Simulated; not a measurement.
# C₂H₈GaNO₂: molecular dynamics (part 1 of 2)

- system: C₂H₈GaNO₂, SMILES C[O][Ga]([NH2])[O]C
- method: UKS BLYP/def2-SVP

The geometry comes from this level: PBE0-D4/def2-TZVP. Figures and captions count atoms from 1; the log counts them from 0 in places.

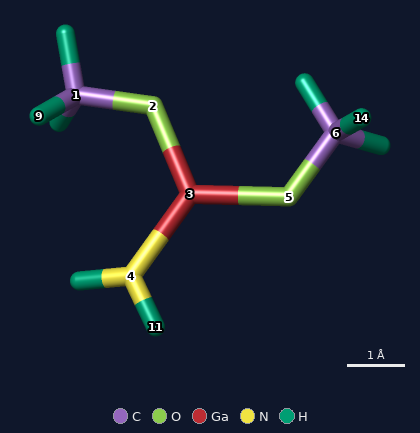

The structure as given in the input (stick view, seen at a tilt; atoms are numbered from 1 in the order of the input). Sticks mark near contacts.

Input file:
```yaml
crystal:
  periodic: [false, false, false]
  atoms:
    - {symbol: C, position_ang: [-2.272780, 0.060123, 0.619251]}
    - {symbol: O, position_ang: [-1.054680, 0.514031, 0.089929]}
    - {symbol: Ga, position_ang: [0.412880, -0.496570, 0.070689]}
    - {symbol: N, position_ang: [0.493327, -2.147814, 0.803722]}
    - {symbol: O, position_ang: [1.860460, 0.254796, -0.617123]}
    - {symbol: C, position_ang: [1.860916, 1.576206, -1.104679]}
    - {symbol: H, position_ang: [-2.763406, -0.668111, -0.040162]}
    - {symbol: H, position_ang: [-2.947277, 0.914942, 0.727850]}
    - {symbol: H, position_ang: [-2.162211, -0.401727, 1.609677]}
    - {symbol: H, position_ang: [-0.342849, -2.686760, 0.952996]}
    - {symbol: H, position_ang: [1.285151, -2.740640, 0.617826]}
    - {symbol: H, position_ang: [2.173250, 1.580938, -2.154743]}
    - {symbol: H, position_ang: [0.880224, 2.060566, -1.039066]}
    - {symbol: H, position_ang: [2.576985, 2.180010, -0.536178]}
basis:
  gaussian: {orbitals: def2-SVP}
magnetization: {spin_polarized: true, initial_magnetization: 0}
hamiltonian: {xc: {name: BLYP}}
md: {timestep: 1 fs, n_steps: 20, ensemble: nve, temperature: 500, initial_velocities: maxwell_boltzmann, seed: 383}
```

Run on 4 threads of Arm Neoverse V1, 23 GiB of memory available, shared host.

Run as:
```bash
dft run in.yaml --threads 4 --pin off --events-out ev --progress --plain --max-ram 11315MiB
```

The program's output:
```
Functional definition: BLYP
  name "BLYP"
  cite "Becke, Phys. Rev. A 38, 3098 (1988) doi:10.1103/PhysRevA.38.3098"
  cite "Lee, Yang & Parr, Phys. Rev. B 37, 785 (1988) doi:10.1103/PhysRevB.37.785"
  parameter beta = 0.0042
  parameter a = 0.04918
  parameter b = 0.132
  parameter c = 0.2533
  parameter d = 0.349
  exchange = b88_x(beta = beta)
  correlation = lyp_c(a = a, b = b, c = c, d = d)
1593 factors; their error is unknown
mean field evaluation 1: about -60130.4764 eV, gradient 7.7e1 eV
mean field evaluation 2: about -60054.6118 eV, gradient 1.5e2 eV
mean field evaluation 4: about -60153.6411 eV, gradient 1.3e1 eV
mean field evaluation 8: about -60154.3354 eV, gradient 2.0e-1 eV
mean field evaluation 16: about -60154.2665 eV, gradient 3.2e-4 eV
mean field -60154.26654589 eV, -2210.6285215350 hartree, gradient 4.0e-5 eV, S^2 0.000000; 0 other end points of the search recorded, 0 dependent functions left out
the calculation of the forces begins
reference -60154.26691267 eV, -2210.6285350142 hartree; 37, 37 occupied and 105, 105 virtual orbitals, 1593 factors
md step     0: t =     0.00 fs  T =   500.0 K  F+E_penalty+E_count = -60154.26654589 eV  E_kin = 0.775560 eV  conserved = -60153.49098589 eV  (33 SCF iters)
these checks for a lower state are left out or cut short: starts, cluster_reference, orbital_swaps, neighbouring_geometries, increment
1593 factors; their error is unknown
mean field -60154.26633199 eV, -2210.6285136746 hartree, gradient 1.8e-5 eV, S^2 0.000000; 0 other end points of the search recorded, 0 dependent functions left out
[... from here on the field's lines of each further geometry are left out, up to the last ...]
md step     1: t =     1.00 fs  T =   499.8 K  F+E_penalty+E_count = -60154.26633199 eV  E_kin = 0.775238 eV  conserved = -60153.49109420 eV  (33 SCF iters)
md step     2: t =     2.00 fs  T =   463.5 K  F+E_penalty+E_count = -60154.20670078 eV  E_kin = 0.718989 eV  conserved = -60153.48771173 eV  (33 SCF iters)
md step     3: t =     3.00 fs  T =   419.1 K  F+E_penalty+E_count = -60154.13561568 eV  E_kin = 0.650109 eV  conserved = -60153.48550648 eV  (33 SCF iters)
md step     4: t =     4.00 fs  T =   388.8 K  F+E_penalty+E_count = -60154.08844182 eV  E_kin = 0.603101 eV  conserved = -60153.48534068 eV  (32 SCF iters)
md step     5: t =     5.00 fs  T =   375.3 K  F+E_penalty+E_count = -60154.06859807 eV  E_kin = 0.582201 eV  conserved = -60153.48639667 eV  (33 SCF iters)
md step     6: t =     6.00 fs  T =   368.4 K  F+E_penalty+E_count = -60154.05902794 eV  E_kin = 0.571377 eV  conserved = -60153.48765068 eV  (33 SCF iters)
md step     7: t =     7.00 fs  T =   358.0 K  F+E_penalty+E_count = -60154.04222079 eV  E_kin = 0.555231 eV  conserved = -60153.48699015 eV  (33 SCF iters)
md step     8: t =     8.00 fs  T =   351.6 K  F+E_penalty+E_count = -60154.02995317 eV  E_kin = 0.545331 eV  conserved = -60153.48462183 eV  (33 SCF iters)
md step     9: t =     9.00 fs  T =   368.5 K  F+E_penalty+E_count = -60154.05601415 eV  E_kin = 0.571524 eV  conserved = -60153.48449044 eV  (33 SCF iters)
md step    10: t =    10.00 fs  T =   407.9 K  F+E_penalty+E_count = -60154.12058315 eV  E_kin = 0.632748 eV  conserved = -60153.48783513 eV  (33 SCF iters)
md step    11: t =    11.00 fs  T =   441.1 K  F+E_penalty+E_count = -60154.17471516 eV  E_kin = 0.684258 eV  conserved = -60153.49045666 eV  (33 SCF iters)
md step    12: t =    12.00 fs  T =   445.8 K  F+E_penalty+E_count = -60154.18043032 eV  E_kin = 0.691456 eV  conserved = -60153.48897411 eV  (33 SCF iters)
md step    13: t =    13.00 fs  T =   433.1 K  F+E_penalty+E_count = -60154.15788679 eV  E_kin = 0.671729 eV  conserved = -60153.48615746 eV  (33 SCF iters)
md step    14: t =    14.00 fs  T =   425.2 K  F+E_penalty+E_count = -60154.14620206 eV  E_kin = 0.659590 eV  conserved = -60153.48661197 eV  (32 SCF iters)
md step    15: t =    15.00 fs  T =   420.2 K  F+E_penalty+E_count = -60154.14069440 eV  E_kin = 0.651844 eV  conserved = -60153.48885031 eV  (33 SCF iters)
md step    16: t =    16.00 fs  T =   401.7 K  F+E_penalty+E_count = -60154.11169254 eV  E_kin = 0.623136 eV  conserved = -60153.48855609 eV  (33 SCF iters)
md step    17: t =    17.00 fs  T =   372.4 K  F+E_penalty+E_count = -60154.06367392 eV  E_kin = 0.577612 eV  conserved = -60153.48606218 eV  (33 SCF iters)
md step    18: t =    18.00 fs  T =   352.0 K  F+E_penalty+E_count = -60154.03144312 eV  E_kin = 0.546023 eV  conserved = -60153.48542052 eV  (33 SCF iters)
md step    19: t =    19.00 fs  T =   347.3 K  F+E_penalty+E_count = -60154.02549634 eV  E_kin = 0.538686 eV  conserved = -60153.48680998 eV  (33 SCF iters)
the calculation of the forces begins
reference -60154.02842152 eV, -2210.6197706258 hartree; 37, 37 occupied and 105, 105 virtual orbitals, 1593 factors
1593 factors; their error is unknown
mean field -60154.02804449 eV, -2210.6197567702 hartree, gradient 2.1e-5 eV, S^2 0.000000; 1 other end points of the search recorded, 0 dependent functions left out
the calculation of the forces begins
reference -60154.02842152 eV, -2210.6197706258 hartree; 37, 37 occupied and 105, 105 virtual orbitals, 1593 factors
md step    20: t =    20.00 fs  T =   348.8 K  F+E_penalty+E_count = -60154.02804449 eV  E_kin = 0.541014 eV  conserved = -60153.48703003 eV  (34 SCF iters)
```

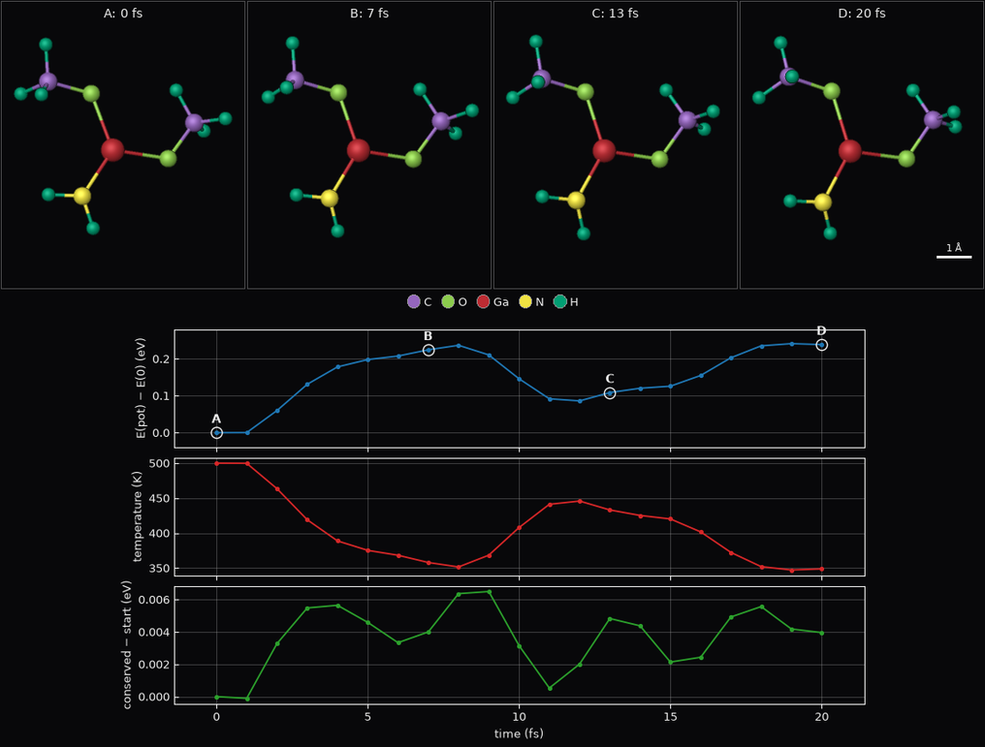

Frames of the molecular dynamics (ball-and-stick, seen at a tilt) above the curves, on which the letters mark them. The trajectory kept here has 21 frames over 20 fs. The temperature starts at 500 K, ranges from 347 to 500 K and averages 400 K over the second half. The potential energy ends 0.239 eV above its first value. The conserved quantity stays within 0.0066 eV. After an unweighted best fit of the last frame on the first, the root-mean-square displacement is 0.33 Å, and H9 has moved furthest (0.62 Å).

```
Total energy: -60154.02842152 eV, -2210.6197706258 hartree
Atom 0 at    -2.309138     0.213338     0.575376 Å, force     1.599061    -0.353194     2.364315 eV/Å
Atom 1 at    -1.060881     0.606018     0.003349 Å, force     0.205634    -0.827008    -0.146142 eV/Å
Atom 2 at     0.401720    -0.542710     0.116896 Å, force     0.424520     0.536471    -0.850638 eV/Å
Atom 3 at     0.647040    -2.261169     0.787818 Å, force    -0.323541     0.515397     0.085090 eV/Å
Atom 4 at     1.845256     0.256945    -0.742926 Å, force    -0.805628    -0.663410     0.075800 eV/Å
Atom 5 at     1.811925     1.651984    -1.052140 Å, force     0.309954    -0.076655     0.586228 eV/Å
Atom 6 at    -2.693044    -0.783079     0.301805 Å, force     0.099326    -0.461877    -0.233404 eV/Å
Atom 7 at    -3.092288     0.907659     0.350251 Å, force    -0.810328     1.121063    -0.461105 eV/Å
Atom 8 at    -2.163995     0.229698     1.733240 Å, force    -0.667936    -0.161259    -1.145808 eV/Å
Atom 9 at    -0.146226    -2.796062     1.159269 Å, force     0.090726     0.067122    -0.135494 eV/Å
Atom 10 at     1.318674    -2.870824     0.314410 Å, force     0.038351     0.044748    -0.027996 eV/Å
Atom 11 at     2.415574     1.895630    -1.953475 Å, force     0.479413    -0.277885     0.125720 eV/Å
Atom 12 at     0.816280     2.042322    -1.336659 Å, force    -0.343382     0.051703     0.453944 eV/Å
Atom 13 at     2.237585     2.157774    -0.138031 Å, force    -0.296172     0.484783    -0.690509 eV/Å
Dipole moment:    -0.324410    -0.379022     0.177850 e Å
```

Trajectory as extended XYZ (Å, eV, eV/Å), 21 frames, from step=0 to step=20:
```
14
Properties=species:S:1:pos:R:3:forces:R:3 step=0 time_fs=0.0 energy=-60154.26655 temperature=500.0
C    -2.2728    0.0601    0.6193    0.0982   0.0748  -0.0456
O    -1.0547    0.5140    0.0899   -0.0209   0.6077  -0.2157
Ga    0.4129   -0.4966    0.0707    0.0200  -0.3168   0.0319
N     0.4933   -2.1478    0.8037    0.0787   0.2731   0.2514
O     1.8605    0.2548   -0.6171    0.5425  -0.3199  -0.0232
C     1.8609    1.5762   -1.1047    0.0054  -0.0516   0.0158
H    -2.7634   -0.6681   -0.0402   -0.3500  -0.4054  -0.3068
H    -2.9473    0.9149    0.7278   -0.4355   0.4243   0.0845
H    -2.1622   -0.4017    1.6097   -0.0342  -0.2612   0.5392
H    -0.3428   -2.6868    0.9530   -0.5934  -0.3972   0.1149
H     1.2852   -2.7406    0.6178    0.5741  -0.4301  -0.1217
H     2.1732    1.5809   -2.1547    0.1858   0.0897  -0.5852
H     0.8802    2.0606   -1.0391   -0.4674   0.3087   0.0025
H     2.5770    2.1800   -0.5362    0.3967   0.4042   0.2579
14
Properties=species:S:1:pos:R:3:forces:R:3 step=1 time_fs=1.0 energy=-60154.26633 temperature=499.8
C    -2.2718    0.0649    0.6242   -0.5786   0.7519  -1.1681
O    -1.0534    0.5195    0.0819   -0.0640   0.4643   0.0162
Ga    0.4122   -0.4987    0.0732    0.0131  -0.2768   0.0256
N     0.5028   -2.1512    0.8013   -0.1447  -0.4751   0.2945
O     1.8559    0.2498   -0.6232    0.6956   0.0105  -0.0240
C     1.8593    1.5838   -1.1009   -0.1949  -0.3023  -0.1829
H    -2.7473   -0.6862   -0.0472   -0.2337  -0.0483   0.0420
H    -2.9598    0.9466    0.7005    0.0082  -0.2893   0.0217
H    -2.1887   -0.3733    1.6057    0.1415  -0.4830   1.1589
H    -0.3514   -2.6906    0.9666    0.0816  -0.0091  -0.0122
H     1.2956   -2.7619    0.6039    0.0824  -0.0660  -0.0239
H     2.2095    1.5778   -2.1452   -0.0289   0.1781  -0.4187
H     0.8682    2.0564   -1.0271   -0.3214   0.2321  -0.2011
H     2.5503    2.2141   -0.5378    0.5438   0.3132   0.4720
14
Properties=species:S:1:pos:R:3:forces:R:3 step=2 time_fs=2.0 energy=-60154.20670 temperature=463.5
C    -2.2714    0.0703    0.6282   -1.0641   1.1059  -1.9211
O    -1.0522    0.5253    0.0740   -0.1310   0.3219   0.2476
Ga    0.4115   -0.5010    0.0756    0.0034  -0.2466   0.0200
N     0.5122   -2.1549    0.7992   -0.2896  -1.1506   0.3240
O     1.8517    0.2447   -0.6292    0.8263   0.3408  -0.0298
C     1.8574    1.5911   -1.0973   -0.2547  -0.3567  -0.3521
H    -2.7334   -0.7048   -0.0538   -0.1210   0.3003   0.3809
H    -2.9723    0.9756    0.6734    0.3615  -0.8641   0.0148
H    -2.2138   -0.3496    1.6128    0.2494  -0.5153   1.3646
H    -0.3592   -2.6944    0.9801    0.6649   0.3088  -0.1396
H     1.3067   -2.7838    0.5898   -0.3956   0.3076   0.0845
H     2.2454    1.5764   -2.1397   -0.2791   0.2573  -0.1269
H     0.8531    2.0545   -1.0170   -0.0744   0.1127  -0.3877
H     2.5289    2.2512   -0.5350    0.5040   0.0780   0.5210
14
Properties=species:S:1:pos:R:3:forces:R:3 step=3 time_fs=3.0 energy=-60154.13562 temperature=419.1
C    -2.2717    0.0766    0.6306   -1.2822   1.0811  -2.0349
O    -1.0511    0.5312    0.0662   -0.2007   0.1896   0.4562
Ga    0.4109   -0.5032    0.0781   -0.0065  -0.2287   0.0181
N     0.5213   -2.1594    0.7972   -0.3485  -1.5071   0.3302
O     1.8481    0.2399   -0.6353    0.9246   0.6488  -0.0398
C     1.8554    1.5981   -1.0940   -0.1818  -0.2640  -0.4165
H    -2.7207   -0.7206   -0.0568   -0.0536   0.5503   0.6281
H    -2.9813    0.9962    0.6464    0.5578  -1.2003   0.0479
H    -2.2365   -0.3308    1.6330    0.3044  -0.3230   1.0059
H    -0.3607   -2.6954    0.9923    0.9677   0.4547  -0.2168
H     1.3141   -2.8028    0.5765   -0.6795   0.5537   0.1566
H     2.2787    1.5775   -2.1354   -0.5161   0.3214   0.1703
H     0.8374    2.0537   -1.0106    0.1893  -0.0069  -0.5362
H     2.5122    2.2891   -0.5271    0.3250  -0.2696   0.4306
14
Properties=species:S:1:pos:R:3:forces:R:3 step=4 time_fs=4.0 energy=-60154.08844 temperature=388.8
C    -2.2732    0.0837    0.6314   -1.2597   0.8038  -1.6360
O    -1.0501    0.5373    0.0586   -0.2560   0.0716   0.6279
Ga    0.4102   -0.5055    0.0806   -0.0125  -0.2209   0.0197
N     0.5303   -2.1650    0.7955   -0.3333  -1.4534   0.3100
O     1.8450    0.2354   -0.6414    0.9848   0.9158  -0.0503
C     1.8532    1.6050   -1.0910   -0.0434  -0.1250  -0.3717
H    -2.7084   -0.7310   -0.0538   -0.0436   0.6600   0.7465
H    -2.9850    1.0054    0.6198    0.5860  -1.2796   0.0981
H    -2.2563   -0.3150    1.6628    0.3411  -0.0140   0.2834
H    -0.3528   -2.6919    1.0024    0.9306   0.4056  -0.2162
H     1.3150   -2.8164    0.5646   -0.6983   0.6063   0.1657
H     2.3070    1.5816   -2.1295   -0.6944   0.3646   0.3803
H     0.8234    2.0528   -1.0093    0.3967  -0.0945  -0.6337
H     2.4987    2.3243   -0.5151    0.1020  -0.6403   0.2762
14
Properties=species:S:1:pos:R:3:forces:R:3 step=5 time_fs=5.0 energy=-60154.06860 temperature=375.3
C    -2.2756    0.0915    0.6309   -1.0188   0.4273  -1.0289
O    -1.0492    0.5434    0.0514   -0.2892  -0.0322   0.7580
Ga    0.4095   -0.5078    0.0831   -0.0106  -0.2169   0.0207
N     0.5390   -2.1716    0.7939   -0.2514  -0.9926   0.2656
O     1.8425    0.2316   -0.6475    1.0051   1.1290  -0.0568
C     1.8510    1.6117   -1.0883    0.0940  -0.0322  -0.2452
H    -2.6966   -0.7352   -0.0437   -0.0892   0.6136   0.7266
H    -2.9831    1.0023    0.5942    0.4426  -1.1005   0.1453
H    -2.2728   -0.2994    1.6953    0.3753   0.2724  -0.4647
H    -0.3361   -2.6846    1.0105    0.5613   0.1758  -0.1267
H     1.3093   -2.8243    0.5544   -0.4520   0.4508   0.0995
H     2.3287    1.5893   -2.1199   -0.7830   0.3833   0.4530
H     0.8132    2.0510   -1.0142    0.5011  -0.1333  -0.6767
H     2.4861    2.3535   -0.5005   -0.0851  -0.9444   0.1300
14
Properties=species:S:1:pos:R:3:forces:R:3 step=6 time_fs=6.0 energy=-60154.05903 temperature=368.4
C    -2.2788    0.0996    0.6296   -0.5596   0.0305  -0.4214
O    -1.0485    0.5495    0.0447   -0.3022  -0.1248   0.8490
Ga    0.4088   -0.5102    0.0856    0.0013  -0.2075   0.0141
N     0.5475   -2.1788    0.7926   -0.1242  -0.2230   0.2090
O     1.8406    0.2283   -0.6536    0.9869   1.2821  -0.0565
C     1.8489    1.6184   -1.0859    0.1902  -0.0394  -0.0621
H    -2.6857   -0.7334   -0.0266   -0.1828   0.4090   0.5741
H    -2.9769    0.9887    0.5700    0.1230  -0.6643   0.1701
H    -2.2857   -0.2812    1.7233    0.4043   0.4641  -1.0187
H    -0.3140   -2.6756    1.0173   -0.0548  -0.1796   0.0399
H     1.2991   -2.8278    0.5451   -0.0027   0.1225  -0.0373
H     2.3429    1.6006   -2.1061   -0.7651   0.3770   0.3717
H     0.8078    2.0479   -1.0255    0.4822  -0.1195  -0.6681
H     2.4728    2.3736   -0.4846   -0.1965  -1.1271   0.0360
```

Run time: the run behind this (14 atoms in its input) took 61 s of wall time on 4 threads of Arm Neoverse V1. The machine was shared, so the time is rough. The program was a development build.
